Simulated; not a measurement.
# PH4 (doublet): inputs that go wrong at scale of all distances = 1.312

2 inputs are run for PH4 (doublet) as typed; the log has to tell whether the result can be used and what must change.

Program: an electronic-structure code, Gaussian basis. Level of theory: the settings change from run to run. These are calculated values, not measurements.

20 further runs of the same task are left out: 3 for a known fault of the program, 13 that didn't finish, 4 set aside as unsound or not needed.

**1. What is computed**

The geometry derives from a PBE0/def2-TZVP stationary point (not a proven minimum). All distances are scaled together.

5 atoms, charge 0, spin multiplicity 2.

Atoms are counted from 1 here; the program's logs count them from 0.

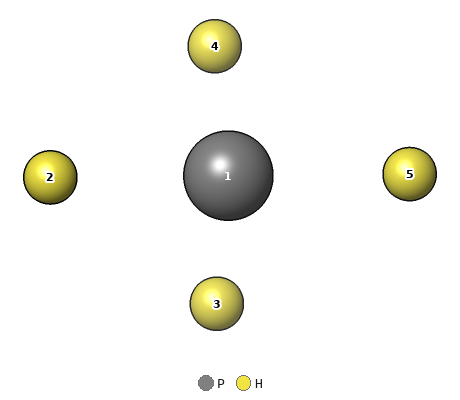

The geometry (phosphorus grey, hydrogen yellow); atoms are numbered from 1 in the order of the file.

**2. Input 1**

Input file in.yaml:

```yaml
crystal:
  periodic: [false, false, false]
  atoms:
    - {symbol: P, position_ang: [0.059863, 0.000000, 0.000000]}
    - {symbol: H, position_ang: [0.211989, 0.000000, -1.987244]}
    - {symbol: H, position_ang: [-1.131771, 1.414648, 0.000000]}
    - {symbol: H, position_ang: [-1.131771, -1.414648, 0.000000]}
    - {symbol: H, position_ang: [0.211989, 0.000000, 1.987244]}
basis:
  gaussian: {orbitals: 6-31G}
magnetization: {spin_polarized: false, initial_magnetization: 1}
hamiltonian: {pseudopotentials: {relativity: scalar}}
correlation: {method: mp2, frozen_orbitals: {P: 0}}
scf: {omitted_lower_state_checks: [cluster_reference]}
output: {forces: true}
```

Started as:

```
$ dft run in.yaml --threads 1 --pin off --events-out ev --progress --plain --max-ram 2393MiB
```

Standard output:

```text
Functional definition: HF
  name "HF"
  cite "Fock, Z. Phys. 61, 126 (1930) doi:10.1007/BF01340294"
  parent pbe
  exchange = exact_x
  correlation = 0
these checks for a lower state are left out or cut short: cluster_reference
Error: "frozen_orbitals" has no count for H
```

Run time: 0.03 s. Hardware: 1 thread of Arm Neoverse V1, shared host.

Diagnosis: The run was refused. The frozen-orbital counts are incomplete or too large. Cure: leave frozen_orbitals out, or give each element a count that its core has.

**3. Input 2**

Input file in.yaml:

```yaml
crystal:
  periodic: [false, false, false]
  atoms:
    - {symbol: P, position_ang: [0.059863, 0.000000, 0.000000]}
    - {symbol: H, position_ang: [0.211989, 0.000000, -1.987244]}
    - {symbol: H, position_ang: [-1.131771, 1.414648, 0.000000]}
    - {symbol: H, position_ang: [-1.131771, -1.414648, 0.000000]}
    - {symbol: H, position_ang: [0.211989, 0.000000, 1.987244]}
basis:
  gaussian: {orbitals: STO-3G}
magnetization: {spin_polarized: false, initial_magnetization: 1}
correlation: {method: mp2, frozen_orbitals: {P: 9}}
scf: {lower_state_search: light}
```

Same command.

Standard output:

```text
Functional definition: HF
  name "HF"
  cite "Fock, Z. Phys. 61, 126 (1930) doi:10.1007/BF01340294"
  parent pbe
  exchange = exact_x
  correlation = 0
Error: "frozen_orbitals" has no count for H
```

Run time: 0.03 s. Hardware: 1 thread of Arm Neoverse V1, shared host.

Diagnosis: The run was refused. The frozen-orbital counts are incomplete or too large. To mend it, leave frozen_orbitals out, or give each element a count that its core has.

**4. How the runs ended**

```tsv
input	level	ended	cause	time
1	MP2 on ROHF/6-31G	refused	the frozen-orbital counts are incomplete or too large	0.03 s
2	MP2 on ROHF/STO-3G	refused	the frozen-orbital counts are incomplete or too large	0.03 s
```

2 refused.
